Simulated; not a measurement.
# Structure: BiBr₃ monolayer

BiBr₃ monolayer; a = 7.214 Å in the plane. This is the relaxed structure, by PBEsol.

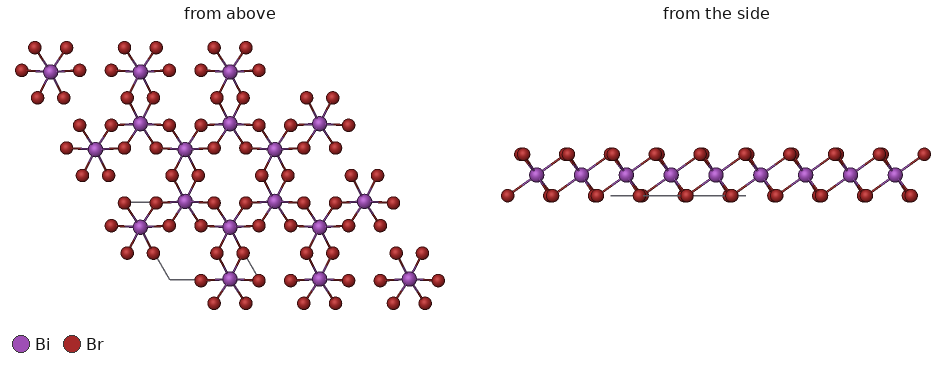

From bottom to top the planes hold Br, Bi, Br, and the layer measures 3.33 Å from the lowest to the highest nuclei. Around each Bi lie six Br, at the corners of an octahedron, 2.87 Å away. Seen from above, the upper and lower neighbours of Bi show at different places, turned by about 60°, which tells the octahedron from a prism.

Cost of the run (cell relaxation, PBEsol, BiBr3, 8 atoms, k-mesh 6×6×1, cutoff 420 eV): 97 s of wall time on 4 threads of Arm Neoverse V2, shared host.
